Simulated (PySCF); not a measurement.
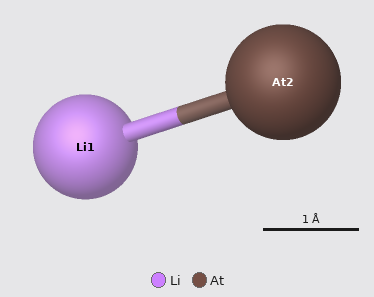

Figure 1. The input geometry (ball-and-stick view, seen at an oblique angle; atoms are numbered from 1 in the order of the input). Sticks mark near contacts. Bond lengths as drawn: At–Li 2.52 Å.

## Single-point calculation of LiAt

LiAt, computed with RKS-pw91/def2-svpd (PySCF 2.14.0).

Input file:
```python
from pyscf import gto, dft, scf

mol = gto.M(
    atom='Li 0 0 0; At 0 0 2.52',
    basis='def2-svpd',
    ecp={'At': 'def2-svpd'},
    charge=0,
    spin=0,
    verbose=4,
)
mf = dft.RKS(mol, xc='pw91')
mf = scf.addons.smearing_(mf, sigma=0.05, method='fermi')
mf.kernel()
mf.dip_moment()
print('orbital energies (hartree):', mf.mo_energy[..., max(0, mol.nelec[1]-3):mol.nelec[0]+3].round(4))
```

Machine: 1 CPU thread, shared host.

Command:
```bash
OMP_NUM_THREADS=1 python input.py
```

Log:
```
PySCF version 2.14.0

[INPUT] verbose = 4
[INPUT] num. atoms = 2
[INPUT] num. electrons = 28
[INPUT] charge = 0
[INPUT] spin (= nelec alpha-beta = 2S) = 0
[INPUT] symmetry False subgroup None
[INPUT] Mole.unit = angstrom
[INPUT] Symbol           X                Y                Z      unit          X                Y                Z       unit  Magmom
[INPUT]  1 Li     0.000000000000   0.000000000000   0.000000000000 AA    0.000000000000   0.000000000000   0.000000000000 Bohr   0.0
[INPUT]  2 At     0.000000000000   0.000000000000   2.520000000000 AA    0.000000000000   0.000000000000   4.762109833904 Bohr   0.0

nuclear repulsion = 15.7493217535714
number of shells = 19
number of NR pGTOs = 89
number of NR cGTOs = 47
basis = def2-svpd
ecp = {'At': 'def2-svpd'}

******** <class 'pyscf.scf.smearing.SmearingRKS'> ********
method = SmearingRKS
initial guess = minao
damping factor = 0
level_shift factor = 0
DIIS = <class 'pyscf.scf.diis.CDIIS'>
diis_start_cycle = 1
diis_space = 8
diis_damp = 0
SCF conv_tol = 1e-09
SCF conv_tol_grad = None
SCF max_cycles = 50
direct_scf = True
direct_scf_tol = 1e-13
XC library pyscf.dft.libxc version 7.0.0
    S. Lehtola, C. Steigemann, M. J.T. Oliveira, and M. A.L. Marques.,  SoftwareX 7, 1–5 (2018)
XC functionals = pw91
    J. P. Perdew. In P. Ziesche and H. Eschrig, editors, Proceedings of the 75. WE-Heraeus-Seminar and 21st Annual International Symposium on Electronic Structure of Solids, 11. Berlin, 1991. Akademie Verlag.
    J. P. Perdew, J. A. Chevary, S. H. Vosko, K. A. Jackson, M. R. Pederson, D. J. Singh, and C. Fiolhais.,  Phys. Rev. B 46, 6671 (1992)
    J. P. Perdew, J. A. Chevary, S. H. Vosko, K. A. Jackson, M. R. Pederson, D. J. Singh, and C. Fiolhais.,  Phys. Rev. B 48, 4978 (1993)
    J. P. Perdew. In P. Ziesche and H. Eschrig, editors, Proceedings of the 75. WE-Heraeus-Seminar and 21st Annual International Symposium on Electronic Structure of Solids, 11. Berlin, 1991. Akademie Verlag.
    J. P. Perdew, J. A. Chevary, S. H. Vosko, K. A. Jackson, M. R. Pederson, D. J. Singh, and C. Fiolhais.,  Phys. Rev. B 46, 6671 (1992)
    J. P. Perdew, J. A. Chevary, S. H. Vosko, K. A. Jackson, M. R. Pederson, D. J. Singh, and C. Fiolhais.,  Phys. Rev. B 48, 4978 (1993)
radial grids:
    Treutler-Ahlrichs [JCP 102, 346 (1995); DOI:10.1063/1.469408] (M4) radial grids

becke partition: Becke, JCP 88, 2547 (1988); DOI:10.1063/1.454033
pruning grids: <function nwchem_prune>
grids dens level: 3
symmetrized grids: False
atomic radii adjust function: <function treutler_atomic_radii_adjust>
small_rho_cutoff = 0
Set gradient conv threshold to 3.16228e-05
Initial guess from minao.
tot grids = 37736
init E= -237.924749306639
    sigma = 0.05  Optimized mu = -0.829862804333  entropy = 0.194380280008
    Total E(T) = -268.775508456626  Free energy = -268.785227470626  E0 = -268.780367963626
cycle= 1 E= -268.775508456626  delta_E= -30.9  |g|= 1.77  |ddm|= 13.1
    sigma = 0.05  Optimized mu = -0.0326600611151  entropy = 11.7650161644
    Total E(T) = -265.526065380964  Free energy = -266.114316189184  E0 = -265.820190785074
cycle= 2 E= -265.526065380964  delta_E= 3.25  |g|= 2.43  |ddm|= 11.7
    sigma = 0.05  Optimized mu = -0.323024648855  entropy = 1.78336744523
    Total E(T) = -269.947567181186  Free energy = -270.036735553447  E0 = -269.992151367316
cycle= 3 E= -269.947567181186  delta_E= -4.42  |g|= 0.658  |ddm|= 9.03
    sigma = 0.05  Optimized mu = -0.151354065837  entropy = 8.10428616948
    Total E(T) = -269.702612091348  Free energy = -270.107826399822  E0 = -269.905219245585
cycle= 4 E= -269.702612091348  delta_E= 0.245  |g|= 0.536  |ddm|= 2.53
    sigma = 0.05  Optimized mu = -0.183476950471  entropy = 5.56477150525
    Total E(T) = -270.009437830519  Free energy = -270.287676405782  E0 = -270.14855711815
cycle= 5 E= -270.009437830519  delta_E= -0.307  |g|= 0.0704  |ddm|=  1.2
    sigma = 0.05  Optimized mu = -0.190527462359  entropy = 5.67872825842
    Total E(T) = -270.007059879046  Free energy = -270.290996291967  E0 = -270.149028085506
cycle= 6 E= -270.007059879046  delta_E= 0.00238  |g|= 0.016  |ddm|= 0.175
    sigma = 0.05  Optimized mu = -0.187816382533  entropy = 5.7688244946
    Total E(T) = -270.002686209588  Free energy = -270.291127434318  E0 = -270.146906821953
cycle= 7 E= -270.002686209588  delta_E= 0.00437  |g|= 0.00487  |ddm|= 0.0452
    sigma = 0.05  Optimized mu = -0.188041969869  entropy = 5.73230904361
    Total E(T) = -270.004531126614  Free energy = -270.291146578795  E0 = -270.147838852704
cycle= 8 E= -270.004531126614  delta_E= -0.00184  |g|= 0.000832  |ddm|= 0.0123
    sigma = 0.05  Optimized mu = -0.187945583537  entropy = 5.73688334394
    Total E(T) = -270.004303022514  Free energy = -270.291147189711  E0 = -270.147725106112
cycle= 9 E= -270.004303022514  delta_E= 0.000228  |g|= 1.64e-05  |ddm|= 0.00175
    sigma = 0.05  Optimized mu = -0.187936179723  entropy = 5.73693999524
    Total E(T) = -270.004300190235  Free energy = -270.291147189998  E0 = -270.147723690117
cycle= 10 E= -270.004300190235  delta_E= 2.83e-06  |g|= 4.08e-06  |ddm|= 0.000112
    sigma = 0.05  Optimized mu = -0.187936185958  entropy = 5.73691619891
    Total E(T) = -270.004301380068  Free energy = -270.291147190013  E0 = -270.14772428504
cycle= 11 E= -270.004301380068  delta_E= -1.19e-06  |g|= 5.61e-07  |ddm|= 1.45e-05
    sigma = 0.05  Optimized mu = -0.187935986025  entropy = 5.73691890879
    Total E(T) = -270.004301244574  Free energy = -270.291147190014  E0 = -270.147724217294
cycle= 12 E= -270.004301244574  delta_E= 1.35e-07  |g|= 2.93e-07  |ddm|= 2.3e-06
    sigma = 0.05  Optimized mu = -0.187936013787  entropy = 5.73691691361
    Total E(T) = -270.004301344333  Free energy = -270.291147190014  E0 = -270.147724267174
cycle= 13 E= -270.004301344333  delta_E= -9.98e-08  |g|= 1.33e-08  |ddm|= 6.99e-07
    sigma = 0.05  Optimized mu = -0.187936014863  entropy = 5.73691685839
    Total E(T) = -270.004301347095  Free energy = -270.291147190014  E0 = -270.147724268554
cycle= 14 E= -270.004301347095  delta_E= -2.76e-09  |g|= 6.46e-09  |ddm|= 2.24e-08
    sigma = 0.05  Optimized mu = -0.18793601734  entropy = 5.73691675031
    Total E(T) = -270.004301352498  Free energy = -270.291147190014  E0 = -270.147724271256
cycle= 15 E= -270.004301352498  delta_E= -5.4e-09  |g|= 9.51e-09  |ddm|= 4.09e-08
    sigma = 0.05  Optimized mu = -0.187936019015  entropy = 5.73691664661
    Total E(T) = -270.004301357683  Free energy = -270.291147190014  E0 = -270.147724273848
cycle= 16 E= -270.004301357683  delta_E= -5.18e-09  |g|= 2.52e-08  |ddm|= 3.82e-08
    sigma = 0.05  Optimized mu = -0.187936016709  entropy = 5.73691680779
    Total E(T) = -270.004301349624  Free energy = -270.291147190013  E0 = -270.147724269819
cycle= 17 E= -270.004301349624  delta_E= 8.06e-09  |g|= 7.77e-10  |ddm|= 5.59e-08
    sigma = 0.05  Optimized mu = -0.187936016731  entropy = 5.73691680882
    Total E(T) = -270.004301349573  Free energy = -270.291147190014  E0 = -270.147724269794
cycle= 18 E= -270.004301349573  delta_E= 5.07e-11  |g|= 1.33e-09  |ddm|= 1.14e-09
    sigma = 0.05  Optimized mu = -0.187936016809  entropy = 5.73691679221
    Total E(T) = -270.004301350403  Free energy = -270.291147190014  E0 = -270.147724270209
```

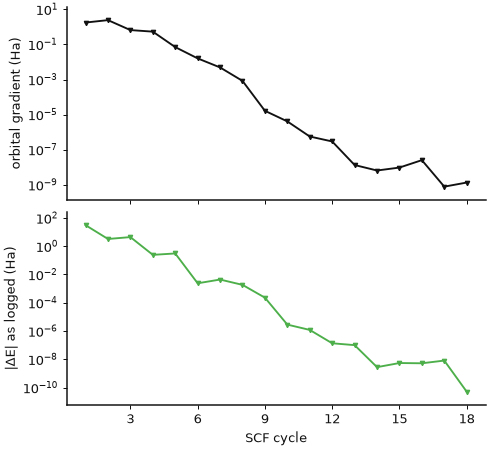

Figure 2. Convergence of the self-consistent field: orbital gradient and size of the energy change against the SCF cycle. The residual comes down, with one marked jump up, by a factor of about 2.5, at step 16.

```
Extra cycle  E= -270.004301350403  delta_E= -8.3e-10  |g|= 2.19e-09  |ddm|= 6.32e-09
converged SCF energy = -270.004301350403
Dipole moment(X, Y, Z, Debye):  0.00000, -0.00000, -1.04506
orbital energies (hartree): [-0.2962 -0.2717 -0.2717 -0.0998 -0.0479 -0.0479]
```

Summary:

| quantity | value |
| --- | --- |
| outcome | converged |
| SCF energy | −270.004301 hartree |
| dipole moment | 1.05 D |
| wall time | 3.7 s |

Hardware: one thread of Arm Neoverse V1. The machine was shared with other jobs.
